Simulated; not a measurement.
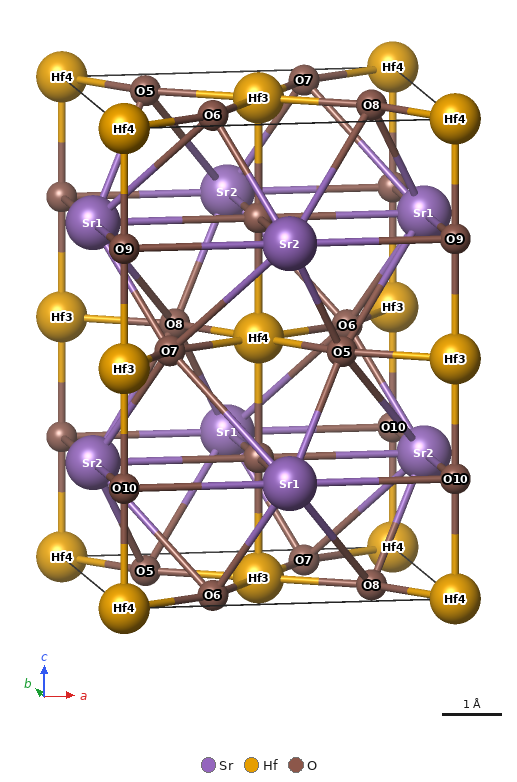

*The structure as given in the input (ball-and-stick view of the cell 2 times as large as that of the calculation, set on its symmetry axes, seen slightly off an axis; atoms are numbered from 1 in the order of the input).*

## Single-point calculation of SrHfO3

SrHfO3 (I4/mcm, 10 atoms in the cell), computed with DFT PBE, scalar-relativistic, plane waves, PAW, no spin polarisation.

The structure derives from a Materials Project entry. It belongs to a series of runs on one base structure; here: band edges sought over the zone. Figures and captions count atoms from 1; the log counts them from 0 in places.

### The program's output
```
Engine: dft, aarch64-unknown-linux-gnu
Pseudopotentials: kind: paw
Pseudopotential: Sr, paw, valence charge 10, recommended cutoff 420 eV (normal), Sr.paw
Pseudopotential: Hf, paw, valence charge 26, recommended cutoff 420 eV (normal), Hf.paw
Pseudopotential: O, paw, valence charge 6, recommended cutoff 420 eV (normal), O.paw
Functional definition: PBE
  parameter kappa = 0.804
  parameter beta = 0.06672455060314922
  exchange = pbe_x(kappa = kappa, mu = beta*pi^2/3)
  correlation = pbe_c(beta = beta)
Crystal: 10 atoms, lattice volume = 139.882 Å³
Basis set: ecut = 420 eV, 2733 PW (Γ), exchange–correlation on 80×80×80 points (8 copies of the dense FFT grid, shifted against one another)
Bands: 65, of which v1, the nominal top of the filled ones, is band 54 counted from 1 (53 counted from 0)
Symmetry: 16 space group operations
Space group: I4/mcm (ITA 140), of the structure as read, at distance tolerance 5.2e-5 Å
k-points: 30 of 216
Non-local potential: Sr, projectors of the file, l = 0: 3, l = 1: 2, l = 2: 2
Non-local potential: Hf, projectors of the file, l = 0: 3, l = 1: 2, l = 2: 2, l = 3: 3
Non-local potential: O, projectors of the file, l = 0: 2, l = 1: 2, l = 2: 1
PAW form: soft (Blöchl's): semilocal exchange-correlation on the pseudo side does not see the compensation charge
PAW one-centre angular grid: Sr, 110 points (default); XC on 64 Gauss nodes
PAW one-centre angular grid: Hf, 590 points (default); XC on 64 Gauss nodes
PAW one-centre angular grid: O, 110 points (default); XC on 64 Gauss nodes
Initial density: superposition of atomic densities (neutral atoms: chi_scale 0, normalization atom), corrected by the library's trained network
Initial wavefunctions: pseudopotential atomic-orbital guess
Functional: x = pbe(κ = 0.804, μ = 0.2195149727645171), c = pbe(β = 0.06672455060314922)
SCF iter   1: F=—  HF=-41954.194498 eV  |F-HF|=—  |Δ(HF+E_count)|=         —  Δρ=1.13e-3  dr2=1.16e-3  ethr=1.77e-3  ⟨swp⟩=8.8  Hψ=8387  notcnv=0  defer=9
preconditioner: auto → Resta (q_TF=auto, 2.613 Å⁻¹)  ε∞=4.4  [insulator: Δε(μ)=4.105 eV  Ē_g=16.978 eV  σ=0.020 eV  W_gap=1.00  n_scr=50 (ndim 8)  ℏωp=31.4 eV  f_vac=0.015  D(μ)=0.00/eV (n_scr^D=0)  ε∞_Penn≈4.4]
SCF iter   2: F=—  HF=-41954.205066 eV  |F-HF|=—  |Δ(HF+E_count)|=   1.06e-2  Δρ=8.57e-4  dr2=8.47e-4  ethr=1.08e-6  ⟨swp⟩=3.3  Hψ=5356  notcnv=0  defer=99
SCF iter   3: F=—  HF=-41954.205149 eV  |F-HF|=—  |Δ(HF+E_count)|=   8.28e-5  Δρ=3.37e-4  dr2=9.79e-5  ethr=7.84e-7  ⟨swp⟩=2.0  Hψ=3104  notcnv=0  defer=99
SCF iter   4: F=—  HF=-41954.205280 eV  |F-HF|=—  |Δ(HF+E_count)|=   1.31e-4  Δρ=1.62e-4  dr2=2.99e-5  ethr=9.06e-8  ⟨swp⟩=3.0  Hψ=3433  notcnv=0  defer=99
SCF iter   5: F=—  HF=-41954.205302 eV  |F-HF|=—  |Δ(HF+E_count)|=   2.27e-5  Δρ=4.22e-5  dr2=2.25e-6  ethr=2.77e-8  ⟨swp⟩=2.0  Hψ=3432  notcnv=0  defer=99
SCF iter   6: F=—  HF=-41954.205301 eV  |F-HF|=—  |Δ(HF+E_count)|=   1.82e-6  Δρ=1.84e-5  dr2=3.88e-7  ethr=2.08e-9  ⟨swp⟩=2.1  Hψ=3416  notcnv=0  defer=99
SCF iter   7: F=-41954.205301 eV  HF=-41954.205301 eV  |F-HF|=1.86e-9  |Δ(HF+E_count)|=   2.60e-7  Δρ=4.85e-6  dr2=3.11e-8  ethr=9.26e-11  ⟨swp⟩=11.6  Hψ=9152  notcnv=0
SCF 1 converged in 7 iterations: F = -41954.205301 eV  dr2 = 3.11e-8
  greatest PAW one-centre occupation: 0.999 electrons in one spin orbital (limit 2), on the Hf atom at site 3 (counted from 0), in its partial waves of l = 0
```

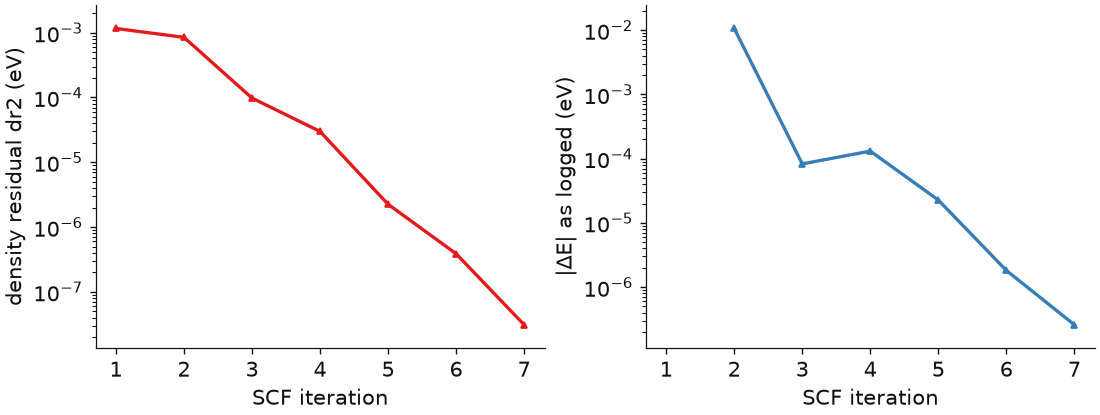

*Convergence of the self-consistent field: density residual dr2 and size of the energy change against the SCF iteration.*

The residual falls at every step.

```
NSCF: frozen V_eff on 30 k-points
NSCF: frozen V_eff on 30 k-points
NSCF: frozen V_eff on 30 k-points
NSCF: frozen V_eff on 23 k-points
NSCF: frozen V_eff on 6 k-points
NSCF: frozen V_eff on 13 k-points
NSCF: frozen V_eff on 6 k-points
NSCF: frozen V_eff on 9 k-points
NSCF: frozen V_eff on 3 k-points
NSCF: frozen V_eff on 6 k-points
NSCF: frozen V_eff on 3 k-points
NSCF: frozen V_eff on 3 k-points
SCF converged after 7 iterations
Free energy (F): -41954.205301 eV
Harris-Foulkes:  -41954.205301 eV  (|F-HF|=1.86e-9)
Internal energy: -41954.205301 eV  (E = F + TS)
E sigma→0 (E₀):  -41954.205301 eV
Fermi energy:    12.670115 eV
--- Per-component energies (eV) ---
  E_band       = -262.912527
  E_kinetic    = 2385.666923
  E_local      = -16302.435422  (includes V_loc(G=0)·N_el)
  E_nonlocal   = -1793.951085
  E_hartree    = 7161.309295
  E_xc         = -1393.251785
  E_vxc        = -1426.319257  (∫ρ·V_xc dr)
  E_paw        = -20193.046088  (= ΣΔE_a)
  E_vpaw       = 2551.490528  (= ΣTr[D̂ρ^β])
  E_aug_tail   = 0.014843  (compensation charges beyond the density's cutoff)
  E_ewald      = -11818.511982
  E_smearing   = -0.000000  (= −TS)
  E_closure    = -0.000000  (closes the sum)
  Σ components = -41954.205301   (vs F -41954.205301, Δ=0.00e0)
--- Forces (eV/Å), atoms counted from 1 ---
  atom   1  Sr    -0.00000000     0.00000000     0.00000000
  atom   2  Sr    -0.00000000     0.00000000     0.00000000
  atom   3  Hf     0.00000000    -0.00000000    -0.00000000
  atom   4  Hf     0.00000000     0.00000000     0.00000000
  atom   5  O      0.00003928     0.00003928    -0.00000000
  atom   6  O     -0.00003928     0.00003928     0.00000000
  atom   7  O      0.00003928    -0.00003928     0.00000000
  atom   8  O     -0.00003928    -0.00003928    -0.00000000
  atom   9  O      0.00000000     0.00000000     0.00000000
  atom  10  O      0.00000000     0.00000000     0.00000000
  max |Σ_I F_I| component: 2.14e-17 eV/Å
--- Stress (GPa, compression-positive) ---
        0.014510       0.000000       0.000000
        0.000000       0.014510      -0.000000
        0.000000      -0.000000       0.011750
  P = ⅓ Tr σ = 0.0136 GPa (0.136 kbar)
--- Band table (eV; the first three rows and the last of 30) ---
  k-point 0: bands = ["-49.1317", "-49.1297", "-21.9997", "-21.9688", "-18.0508", "-18.0245", "-18.0245", "-17.9329", "-17.8994", "-17.8994", "-6.0165", "-5.7181", "-5.4182", "-4.8289", "-4.8289", "-4.7729", "-4.2026", "-4.2026", "-3.9592", "-3.8212", "-3.8212", "-3.6306", "0.9951", "1.0020", "1.0020", "1.0272", "1.0299", "1.0304", "1.0315", "1.0315", "1.0462", "1.0463", "1.0463", "1.1151", "1.1165", "1.1165", "6.5189", "7.1224", "7.1324", "7.5510", "7.5828", "7.5828", "8.8643", "8.9121", "8.9121", "9.7410", "9.9347", "9.9347", "10.1279", "10.5042", "10.5444", "10.5444", "10.5777", "10.5777", "14.7285", "14.7285", "15.0707", "15.5334", "15.9709", "17.2934", "17.4333", "17.4333", "17.5418", "17.7286", "18.2775"]
  k-point 1: bands = ["-49.1315", "-49.1299", "-21.9974", "-21.9712", "-18.0523", "-18.0261", "-17.9917", "-17.9327", "-17.9317", "-17.8982", "-6.0406", "-5.6406", "-5.3704", "-5.0180", "-4.9178", "-4.8780", "-4.1496", "-4.0329", "-3.9541", "-3.8550", "-3.7675", "-3.5169", "0.9958", "1.0026", "1.0195", "1.0280", "1.0296", "1.0312", "1.0323", "1.0335", "1.0441", "1.0441", "1.0464", "1.0816", "1.1148", "1.1160", "6.5803", "7.1050", "7.3966", "7.6632", "7.7296", "7.7347", "8.4578", "8.8294", "8.9022", "9.4853", "9.5171", "9.7672", "9.9499", "10.3457", "10.3493", "10.4120", "10.4510", "10.5923", "14.8042", "15.2255", "15.5483", "16.0994", "16.3442", "17.2773", "17.3915", "17.6045", "17.8136", "18.2351", "18.2609"]
  k-point 2: bands = ["-49.1312", "-49.1303", "-21.9929", "-21.9760", "-18.0552", "-18.0294", "-17.9980", "-17.9294", "-17.9249", "-17.8958", "-6.1549", "-5.4954", "-5.3995", "-5.2734", "-5.1040", "-4.8477", "-4.0409", "-3.9438", "-3.8892", "-3.7968", "-3.6506", "-3.3291", "0.9970", "1.0035", "1.0277", "1.0291", "1.0293", "1.0293", "1.0368", "1.0397", "1.0398", "1.0400", "1.0476", "1.0667", "1.1144", "1.1154", "6.5623", "7.0360", "7.0661", "7.3676", "8.1186", "8.3186", "8.7043", "8.7737", "8.9898", "9.1211", "9.1482", "9.2186", "9.4020", "9.8544", "10.1102", "10.3138", "10.3437", "10.6117", "14.9807", "16.2010", "16.3688", "16.8232", "17.1442", "17.2419", "17.6126", "17.9605", "18.2441", "18.4156", "18.4647"]
  k-point 29: bands = ["-49.1312", "-49.1302", "-21.9907", "-21.9785", "-18.0562", "-18.0297", "-18.0297", "-17.9238", "-17.8953", "-17.8953", "-6.3075", "-5.6561", "-5.3343", "-5.1046", "-5.1046", "-4.7943", "-4.0179", "-4.0179", "-3.9068", "-3.6370", "-3.6370", "-3.3252", "1.0030", "1.0050", "1.0050", "1.0288", "1.0292", "1.0301", "1.0354", "1.0354", "1.0420", "1.0420", "1.0465", "1.0977", "1.1166", "1.1166", "6.7485", "6.8141", "6.9001", "7.1414", "8.4057", "8.4057", "8.7409", "8.8345", "8.8345", "8.9170", "8.9170", "9.4536", "9.5868", "9.5868", "9.7553", "10.4624", "10.5061", "10.5061", "15.4324", "16.5154", "16.5154", "17.0766", "17.1284", "17.2344", "17.5795", "17.5795", "17.7751", "18.3820", "18.4949"]
```

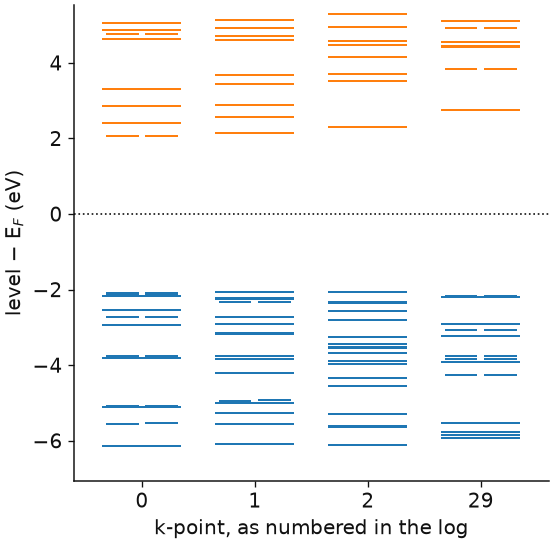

*Kohn–Sham levels near the Fermi level (dotted) at the few k-points that the log prints; levels within 0.02 eV of each other stand side by side.*

Among these points the highest filled and lowest empty levels are 4.12 eV apart, which is the gap on the mesh.

The run was set up as follows.

### Input
```yaml
crystal:
  lattice:
    - [-2.8941737181, 2.8941737181, 4.174954716]
    - [2.8941737181, -2.8941737181, 4.174954716]
    - [2.8941737181, 2.8941737181, -4.174954716]
  atoms:
    - { symbol: Sr, position: [0.25, 0.75, 0.5] }
    - { symbol: Sr, position: [0.75, 0.25, 0.5] }
    - { symbol: Hf, position: [0.5, 0.5, 0.0] }
    - { symbol: Hf, position: [0.0, 0.0, 0.0] }
    - { symbol: O, position: [0.695252783, 0.195252783, 0.890505566] }
    - { symbol: O, position: [0.195252783, 0.304747217, 0.5] }
    - { symbol: O, position: [0.804747217, 0.695252783, 0.5] }
    - { symbol: O, position: [0.304747217, 0.804747217, 0.109494434] }
    - { symbol: O, position: [0.75, 0.75, 0.0] }
    - { symbol: O, position: [0.25, 0.25, 0.0] }
basis:
  ecutwfc: 420
  xc_grid: 2
kpoints:
  mp_grid: { grid: [6, 6, 6] }
  band_path: { path: [VBM, CBM], npoints: 2 }
hamiltonian:
  xc: pbe
scf:
  occupations: { method: gaussian, width: 0.02 }
output:
  forces: true
  stress: true
  eigenvalues: true
```

Launch command:
```bash
dft run input.yaml --threads 8 --pin off --max-ram 16384MiB --backend cpu --events-out ev --progress --plain --runs-dir out
```

### Key numbers

| quantity | value |
| --- | --- |
| outcome | converged |
| space group (tolerance 0.01 Å) | I4/mcm (140) |
| electrons treated | 108 |
| free energy | −41954.2053 eV |
| Fermi energy | 12.670 eV |
| gap on the k-point mesh | 4.12 eV |
| gap on the band path | 4.12 eV |
| pressure | 0.01 GPa |
| largest force (length of the vector) | under 0.001 eV/Å |
| hardware | 8 threads of Arm Neoverse V1, 24 GiB of memory available, shared host |
| wall time | 9.5 s (CPU time 64 s) |
| peak memory | 0.8 GiB |

### Remarks

Spin–orbit coupling is left out, which matters for Hf.
